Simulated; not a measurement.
Run report: ZrS2, geometry relaxation (part 1 of 2)

The run: geometry relaxation of ZrS2 (slab, 6 atoms in the cell). Method and program: DFT PBE+D3(BJ), scalar-relativistic, plane waves, PAW, PAW set soft_1, no spin polarisation.

The structure derives from an entry of the Crystallography Open Database. The input holds or restrains some coordinates. Forces given for the steps count only the free coordinates. Figures and captions count atoms from 1; the log counts them from 0 in places.

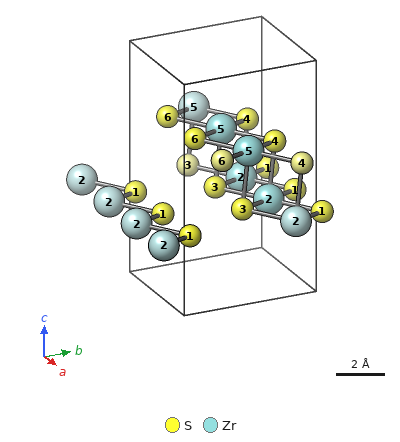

The structure as given in the input (ball-and-stick view of the 2 × 1 repeat of the cell, with the vacuum cut short, seen slightly off an axis; neighbours outside the cell are drawn fainter; atoms are numbered from 1 in the order of the input). An atom can appear more than once, as a periodic image. Near neighbours in the periodic cell (some may lie outside the picture): S has 2 Zr at 2.56 Å; Zr has 5 S at 2.56 Å; S has 3 Zr at 2.56 Å.

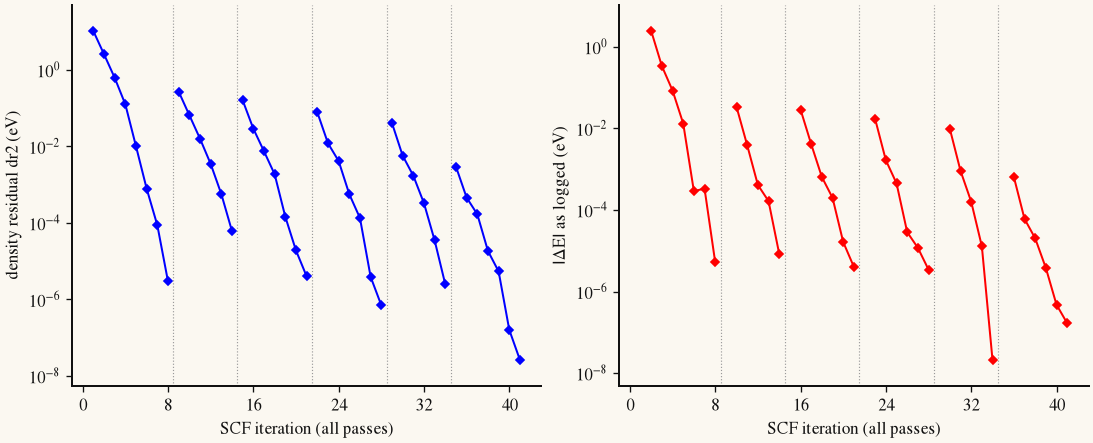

Convergence of the self-consistent field: density residual dr2 and size of the energy change against the SCF iteration. The dotted lines part the SCF passes of the relaxation: geometry steps, rejected trials and re-solves on a re-selected basis. The 6 passes take 6 to 8 iterations each, 41 in all.

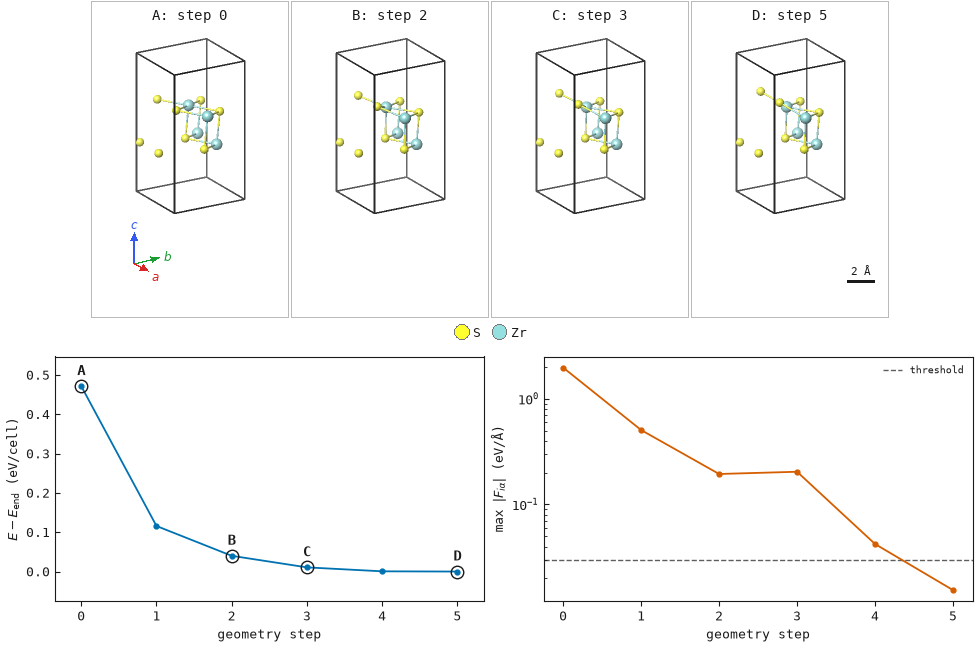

Frames of the restrained relaxation (ball-and-stick view of the 2 × 1 repeat of the cell, with the vacuum cut short, seen slightly off an axis) above the curves, on which the letters mark them (the first geometry is step 0 here and step 1 in the log).

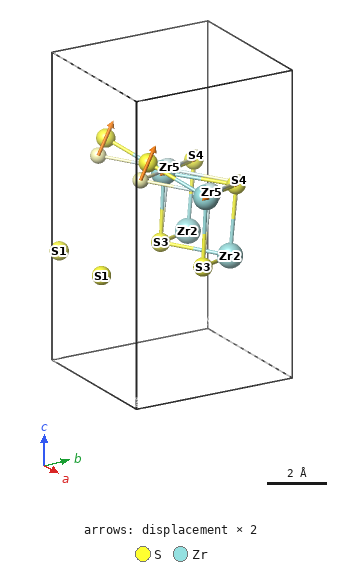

Start (faint) and end (solid) with the displacements as orange arrows, magnified 2 times (ball-and-stick view of the 2 × 1 repeat of the cell, with the vacuum cut short, seen slightly off an axis). The atom that moves furthest is S6 (0.65 Å). By element the largest moves are S 0.65 Å, Zr 0.19 Å. The cell stays as it was. Among the contacts that change: S3–Zr5 2.557 → 2.435 Å, Zr5–S6 2.557 → 2.445 Å, Zr2–S4 2.557 → 2.469 Å, S4–Zr5 2.557 → 2.628 Å. Among the angles that change: S4–Zr5–S6 180.0° → 160.0°, S3–Zr5–S6 90.6° → 110.3°, S6–Zr5–S6 90.6° → 96.1°. The energy falls by 0.471 eV per cell of the calculation in 5 geometry steps. The largest force component goes from 2 to 0.015 eV/Å. (Atoms are counted from 1 in the order of the input.)

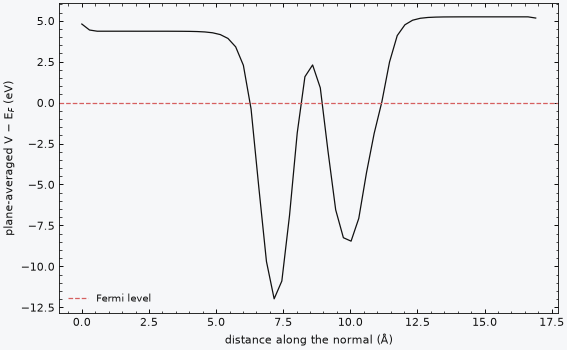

Plane average of the electrostatic potential energy of an electron across the cell, from the Fermi level. The vacuum level lies 5.24 eV above the Fermi level on the upper side and 4.36 eV on the lower.

These pictures come from the run below.

## Input
```yaml
crystal:
  lattice:
    - [3.635770586, 0.0, 0.0]
    - [-1.817885293, 6.5310064194, 0.0]
    - [0.0, 0.0, 17.1894789315]
  atoms:
    - { symbol: S, position: [0.0204771299, 0.0409542598, 0.4072258402] }
    - { symbol: Zr, position: [0.3837845174, 0.7675690348, 0.4197595937] }
    - { symbol: S, position: [0.7470919049, 0.4941838097, 0.4322933473] }
    - { symbol: S, position: [0.4042616473, 0.8085232946, 0.5677066527] }
    - { symbol: Zr, position: [0.7675690348, 0.5351380695, 0.5802404063] }
    - { symbol: S, position: [0.1308764222, 0.2617528445, 0.5927741598] }
basis:
  ecutwfc: 420
kpoints:
  mp_grid: { grid: [8, 4, 1] }
hamiltonian:
  xc: pbe
  pseudopotentials: { kind: paw, paw: { folder: soft_1 } }
  dispersion: d3bj
scf:
  occupations: { method: gaussian, width: 0.05 }
output:
  forces: true
  eigenvalues: true
relax:
  adjacent_minimum: "off"
  f_tol: 0.03
  max_steps: 50
  constraints: [{ sites: [0, 1, 2] }]
efield:
  axis: 3
  dipole_correction: true
  ramp_width: 0.04
```

Run as:
```bash
dft run input.yaml --threads 1 --pin off --max-ram 3072MiB --backend cpu --events-out ev --progress --plain --runs-dir out
```

## The program's output
```
Warning: crystal.symmetry: narrowed to the stabiliser of the k-point mesh — unitary ops 2 → 1; excluded 1 operation that carries a point of the 8×4×1 mesh (shift [0, 0, 0]) off the mesh (the run samples exactly the mesh kpoints.mp_grid names, as under crystal.symmetry.detect: false, and its converged state has the mesh's symmetry, not the crystal's; ε∞, the Born charges and the force constants of a linear response (`dielectric:` by the response, `phonons.method: dfpt`) are averaged over those of the crystal's operations that the state keeps within a tolerance, where `mesh_tensors`, `unaveraged_element` or `gamma_mean_max_change_ev_ang2` stands beside them; a row that `dielectric.field_direction` solves alone is averaged likewise, with nothing beside; a Γ-centred mesh of equal divisions is mapped onto itself by every operation and keeps the whole group, as does a half-shifted one under kpoints.further_shifts: images)
Engine: dft, x86_64-unknown-linux-gnu
Pseudopotentials: kind: paw
Pseudopotential: S, paw, valence charge 6, recommended cutoff 420 eV (normal), [file]
Pseudopotential: Zr, paw, valence charge 12, recommended cutoff 420 eV (normal), [file]
Functional definition: PBE
  parameter kappa = 0.804
  parameter beta = 0.06672455060314922
  exchange = pbe_x(kappa = kappa, mu = beta*pi^2/3)
  correlation = pbe_c(beta = beta)
Crystal: 6 atoms, lattice volume = 408.168 Å³
Basis set: ecut = 420 eV, 7939 PW (Γ), exchange–correlation on 50×96×240 points (8 copies of the dense FFT grid, shifted against one another)
Bands: 30, of which v1, the nominal top of the filled ones, is band 24 counted from 1 (23 counted from 0)
Symmetry: 1 space group operations
k-points: 18 of 32 (time reversal used)
Non-local potential: S, projectors of the file, l = 0: 2, l = 1: 2, l = 2: 1
Non-local potential: Zr, projectors of the file, l = 0: 3, l = 1: 2, l = 2: 2, l = 3: 1
PAW form: soft (Blöchl's): semilocal exchange-correlation on the pseudo side does not see the compensation charge
PAW one-centre angular grid: S, 110 points (default); XC on 64 Gauss nodes
PAW one-centre angular grid: Zr, 590 points (default); XC on 64 Gauss nodes
Initial density: superposition of atomic densities (neutral atoms: chi_scale 0, normalization atom)
Initial wavefunctions: pseudopotential atomic-orbital guess
Functional: x = pbe(κ = 0.804, μ = 0.2195149727645171), c = pbe(β = 0.06672455060314922)
SCF iter   1: F=—  HF=-11987.164310 eV  |F-HF|=—  |Δ(HF+E_count)|=         —  Δρ=3.29e-2  dr2=1.04e1  ethr=3.10e-3  p=0.000 e·Å  D=4.07e-14 V/Å  ΔV_dip=-0.00 eV  dr2_dipole=3.08e-12  V_vac-E_F(+/−)=6.76/6.76 eV  ⟨swp⟩=8.2  Hψ=2853  notcnv=0
efield: sawtooth ramp at fractional position 0.9800 (placed from the atoms, in the widest stretch of the axis that holds none; the zero of the levels goes with the place), width 0.0400; the density the first Hamiltonian is built on has a dipole p = 0.000 e·Å; the dipole correction subtracts the counter field D = 4.07e-14 V/Å, which shifts the + side's vacuum level by -0.00 eV against the − side's; the planar-averaged density in the ramp window peaks in size at 5.5e-8 e/Å³
preconditioner: auto → Resta (q_TF=auto, 1.910 Å⁻¹)  ε∞=2.8  [insulator: Δε(μ)=1.849 eV  Ē_g=7.760 eV  σ=0.050 eV  W_gap=1.00  n_scr=40 (ndim 8)  ℏωp=10.4 eV  f_vac=0.572  D(μ)=0.00/eV (n_scr^D=0)  ε∞_Penn≈2.8  vacuum switching on, ρ_ref=4.4e-3 e/Å³]
SCF iter   2: F=—  HF=-11984.719048 eV  |F-HF|=—  |Δ(HF+E_count)|=    2.45e0  Δρ=1.64e-2  dr2=2.58e0  ethr=3.10e-3  p=0.000 e·Å  D=1.56e-7 V/Å  ΔV_dip=-0.00 eV  dr2_dipole=4.08e-12  V_vac-E_F(+/−)=5.51/5.51 eV  ⟨swp⟩=4.5  Hψ=1498  notcnv=0  defer=36
SCF iter   3: F=—  HF=-11984.381391 eV  |F-HF|=—  |Δ(HF+E_count)|=   3.38e-1  Δρ=8.54e-3  dr2=6.25e-1  ethr=3.10e-3  p=-0.000 e·Å  D=-9.86e-7 V/Å  ΔV_dip=0.00 eV  dr2_dipole=2.54e-10  V_vac-E_F(+/−)=5.03/5.03 eV  ⟨swp⟩=3.5  Hψ=949  notcnv=0  defer=36
SCF iter   4: F=—  HF=-11984.296338 eV  |F-HF|=—  |Δ(HF+E_count)|=   8.51e-2  Δρ=3.81e-3  dr2=1.26e-1  ethr=1.30e-3  p=0.000 e·Å  D=7.06e-7 V/Å  ΔV_dip=-0.00 eV  dr2_dipole=1.69e-10  V_vac-E_F(+/−)=4.70/4.70 eV  ⟨swp⟩=2.0  Hψ=726  notcnv=0  defer=36
SCF iter   5: F=—  HF=-11984.283089 eV  |F-HF|=—  |Δ(HF+E_count)|=   1.32e-2  Δρ=1.03e-3  dr2=1.01e-2  ethr=2.62e-4  p=-0.000 e·Å  D=-3.62e-6 V/Å  ΔV_dip=0.00 eV  dr2_dipole=1.54e-9  V_vac-E_F(+/−)=4.35/4.35 eV  ⟨swp⟩=2.8  Hψ=819  notcnv=0  defer=36
SCF iter   6: F=—  HF=-11984.283379 eV  |F-HF|=—  |Δ(HF+E_count)|=   2.90e-4  Δρ=3.26e-4  dr2=7.87e-4  ethr=2.11e-5  p=0.000 e·Å  D=3.56e-6 V/Å  ΔV_dip=-0.00 eV  dr2_dipole=1.32e-9  V_vac-E_F(+/−)=4.24/4.24 eV  ⟨swp⟩=2.0  Hψ=804  notcnv=0  defer=36
SCF iter   7: F=—  HF=-11984.283713 eV  |F-HF|=—  |Δ(HF+E_count)|=   3.34e-4  Δρ=9.33e-5  dr2=8.71e-5  ethr=1.64e-6  p=-0.000 e·Å  D=-1.01e-5 V/Å  ΔV_dip=0.00 eV  dr2_dipole=1.19e-8  V_vac-E_F(+/−)=4.20/4.20 eV  ⟨swp⟩=2.0  Hψ=787  notcnv=0  defer=36
SCF iter   8: F=-11984.283718 eV  HF=-11984.283718 eV  |F-HF|=1.98e-7  |Δ(HF+E_count)|=   5.21e-6  Δρ=2.31e-5  dr2=2.97e-6  ethr=4.69e-8  p=0.000 e·Å  D=1.81e-5 V/Å  ΔV_dip=-0.00 eV  dr2_dipole=3.83e-8  V_vac-E_F(+/−)=4.19/4.19 eV  ⟨swp⟩=14.2  Hψ=3241  notcnv=0
SCF 1 converged in 8 iterations: F = -11984.283718 eV  dr2 = 2.97e-6
  greatest PAW one-centre occupation: 0.997 electrons in one spin orbital (limit 2), on the Zr atom at site 1 (counted from 0), in its partial waves of l = 0
relax step   1: F+E_penalty+E_count = -11984.28371752 eV  Δ(F+E_penalty+E_count) = +0.000e0 eV  max|allowed force component| = 1.968e0 eV/Å  Δτ_max = 0.0000 Å  (8 SCF iters, dr2 threshold 2.25e-5 eV, accepted)
Initial density: handed on by an earlier stage of this run
Initial wavefunctions: those handed on with the density
iter 1 solved again at ethr=5.48e-4 eV; its pass at ethr=3.10e-3 eV (dr2=2.63e-1 eV) is discarded
SCF iter   1: F=—  HF=-11984.677526 eV  |F-HF|=—  |Δ(HF+E_count)|=         —  Δρ=6.65e-3  dr2=2.72e-1  ethr=5.48e-4  p=0.000 e·Å  D=1.81e-5 V/Å  ΔV_dip=-0.00 eV  dr2_dipole=2.22e-2  V_vac-E_F(+/−)=4.31/4.31 eV  ⟨swp⟩=1.6  Hψ=2318  notcnv=0  defer=34
efield: sawtooth ramp at fractional position 0.9800 (handed on by an earlier solve), width 0.0400; the density the first Hamiltonian is built on has a dipole p = 0.000 e·Å; the dipole correction subtracts the counter field D = 1.81e-5 V/Å, which shifts the + side's vacuum level by -0.00 eV against the − side's; the planar-averaged density in the ramp window peaks in size at 2.7e-7 e/Å³
preconditioner: auto → Resta (q_TF=auto, 1.910 Å⁻¹)  ε∞=3.3  [insulator: Δε(μ)=1.206 eV  Ē_g=6.823 eV  σ=0.050 eV  W_gap=1.00  n_scr=40 (ndim 8)  ℏωp=10.4 eV  f_vac=0.607  D(μ)=0.00/eV (n_scr^D=0)  ε∞_Penn≈3.3  vacuum switching on, ρ_ref=3.4e-3 e/Å³]
SCF iter   2: F=—  HF=-11984.643823 eV  |F-HF|=—  |Δ(HF+E_count)|=   3.37e-2  Δρ=3.46e-3  dr2=6.58e-2  ethr=5.48e-4  p=-0.051 e·Å  D=-2.26e-2 V/Å  ΔV_dip=0.39 eV  dr2_dipole=3.70e-3  V_vac-E_F(+/−)=4.56/4.17 eV  ⟨swp⟩=3.7  Hψ=968  notcnv=0  defer=32
SCF iter   3: F=—  HF=-11984.639967 eV  |F-HF|=—  |Δ(HF+E_count)|=   3.86e-3  Δρ=1.74e-3  dr2=1.60e-2  ethr=1.37e-4  p=-0.034 e·Å  D=-1.51e-2 V/Å  ΔV_dip=0.26 eV  dr2_dipole=2.43e-3  V_vac-E_F(+/−)=4.51/4.25 eV  ⟨swp⟩=2.7  Hψ=853  notcnv=0  defer=32
SCF iter   4: F=—  HF=-11984.639556 eV  |F-HF|=—  |Δ(HF+E_count)|=   4.11e-4  Δρ=7.01e-4  dr2=3.50e-3  ethr=3.33e-5  p=-0.052 e·Å  D=-2.30e-2 V/Å  ΔV_dip=0.40 eV  dr2_dipole=3.91e-5  V_vac-E_F(+/−)=4.63/4.23 eV  ⟨swp⟩=2.1  Hψ=792  notcnv=0  defer=32
SCF iter   5: F=—  HF=-11984.639390 eV  |F-HF|=—  |Δ(HF+E_count)|=   1.65e-4  Δρ=2.43e-4  dr2=5.70e-4  ethr=7.28e-6  p=-0.052 e·Å  D=-2.33e-2 V/Å  ΔV_dip=0.40 eV  dr2_dipole=6.24e-5  V_vac-E_F(+/−)=4.65/4.25 eV  ⟨swp⟩=2.3  Hψ=826  notcnv=0  defer=32
SCF iter   6: F=-11984.639370 eV  HF=-11984.639382 eV  |F-HF|=1.16e-5  |Δ(HF+E_count)|=   8.43e-6  Δρ=9.18e-5  dr2=6.12e-5  ethr=2.08e-7  p=-0.055 e·Å  D=-2.45e-2 V/Å  ΔV_dip=0.42 eV  dr2_dipole=4.23e-6  V_vac-E_F(+/−)=4.67/4.25 eV  ⟨swp⟩=13.4  Hψ=3203  notcnv=0
SCF 2 converged in 6 iterations: F = -11984.639370 eV  dr2 = 6.12e-5
  greatest PAW one-centre occupation: 0.997 electrons in one spin orbital (limit 2), on the Zr atom at site 4 (counted from 0), in its partial waves of l = 0
relax step   2: F+E_penalty+E_count = -11984.63937032 eV  Δ(F+E_penalty+E_count) = -3.557e-1 eV  max|allowed force component| = 5.055e-1 eV/Å  Δτ_max = 0.1950 Å  (6 SCF iters, dr2 threshold 1.00e-4 eV, accepted)
iter 1 solved again at ethr=3.46e-4 eV; its pass at ethr=3.10e-3 eV (dr2=1.66e-1 eV) is discarded
SCF iter   1: F=—  HF=-11984.749190 eV  |F-HF|=—  |Δ(HF+E_count)|=         —  Δρ=4.10e-3  dr2=1.61e-1  ethr=3.46e-4  p=-0.055 e·Å  D=-2.45e-2 V/Å  ΔV_dip=0.42 eV  dr2_dipole=4.71e-5  V_vac-E_F(+/−)=4.69/4.27 eV  ⟨swp⟩=1.8  Hψ=2160  notcnv=0  defer=32
efield: sawtooth ramp at fractional position 0.9800 (handed on by an earlier solve), width 0.0400; the density the first Hamiltonian is built on has a dipole p = -0.055 e·Å; the dipole correction subtracts the counter field D = -2.45e-2 V/Å, which shifts the + side's vacuum level by +0.42 eV against the − side's; the planar-averaged density in the ramp window peaks in size at 3.3e-7 e/Å³
preconditioner: auto → Resta (q_TF=auto, 1.910 Å⁻¹)  ε∞=3.3  [insulator: Δε(μ)=1.198 eV  Ē_g=6.861 eV  σ=0.050 eV  W_gap=1.00  n_scr=40 (ndim 8)  ℏωp=10.4 eV  f_vac=0.600  D(μ)=0.00/eV (n_scr^D=0)  ε∞_Penn≈3.3  vacuum switching on, ρ_ref=3.4e-3 e/Å³]
SCF iter   2: F=—  HF=-11984.720078 eV  |F-HF|=—  |Δ(HF+E_count)|=   2.91e-2  Δρ=1.99e-3  dr2=2.92e-2  ethr=3.36e-4  p=-0.056 e·Å  D=-2.50e-2 V/Å  ΔV_dip=0.43 eV  dr2_dipole=2.66e-3  V_vac-E_F(+/−)=4.75/4.32 eV  ⟨swp⟩=3.4  Hψ=878  notcnv=0  defer=32
SCF iter   3: F=—  HF=-11984.715970 eV  |F-HF|=—  |Δ(HF+E_count)|=   4.11e-3  Δρ=1.07e-3  dr2=7.49e-3  ethr=6.07e-5  p=-0.072 e·Å  D=-3.19e-2 V/Å  ΔV_dip=0.55 eV  dr2_dipole=3.29e-4  V_vac-E_F(+/−)=4.84/4.29 eV  ⟨swp⟩=3.2  Hψ=860  notcnv=0  defer=32
SCF iter   4: F=—  HF=-11984.715328 eV  |F-HF|=—  |Δ(HF+E_count)|=   6.43e-4  Δρ=5.07e-4  dr2=1.87e-3  ethr=1.56e-5  p=-0.067 e·Å  D=-2.96e-2 V/Å  ΔV_dip=0.51 eV  dr2_dipole=2.23e-4  V_vac-E_F(+/−)=4.82/4.31 eV  ⟨swp⟩=2.2  Hψ=716  notcnv=0  defer=34
SCF iter   5: F=—  HF=-11984.715128 eV  |F-HF|=—  |Δ(HF+E_count)|=   1.99e-4  Δρ=1.60e-4  dr2=1.45e-4  ethr=3.89e-6  p=-0.072 e·Å  D=-3.17e-2 V/Å  ΔV_dip=0.55 eV  dr2_dipole=5.52e-7  V_vac-E_F(+/−)=4.86/4.31 eV  ⟨swp⟩=2.1  Hψ=706  notcnv=0  defer=34
SCF iter   6: F=—  HF=-11984.715144 eV  |F-HF|=—  |Δ(HF+E_count)|=   1.64e-5  Δρ=5.55e-5  dr2=1.91e-5  ethr=3.01e-7  p=-0.072 e·Å  D=-3.19e-2 V/Å  ΔV_dip=0.55 eV  dr2_dipole=1.35e-7  V_vac-E_F(+/−)=4.86/4.31 eV  ⟨swp⟩=2.0  Hψ=753  notcnv=0  defer=34
SCF iter   7: F=-11984.715148 eV  HF=-11984.715148 eV  |F-HF|=6.99e-7  |Δ(HF+E_count)|=   4.03e-6  Δρ=2.53e-5  dr2=4.02e-6  ethr=3.33e-8  p=-0.072 e·Å  D=-3.20e-2 V/Å  ΔV_dip=0.55 eV  dr2_dipole=2.15e-7  V_vac-E_F(+/−)=4.87/4.32 eV  ⟨swp⟩=15.1  Hψ=2915  notcnv=0
SCF 3 converged in 7 iterations: F = -11984.715148 eV  dr2 = 4.02e-6
relax step   3: F+E_penalty+E_count = -11984.71514777 eV  Δ(F+E_penalty+E_count) = -7.578e-2 eV  max|allowed force component| = 1.942e-1 eV/Å  Δτ_max = 0.1949 Å  (7 SCF iters, dr2 threshold 1.60e-5 eV, accepted)
```

A run of the PBE+D3(BJ) relaxation behind this (6 atoms in its input) needed 1.9 min (wall time) on one thread of Arm Neoverse V1, with a peak memory of 0.55 GiB. The host was shared, and the program was a development build.
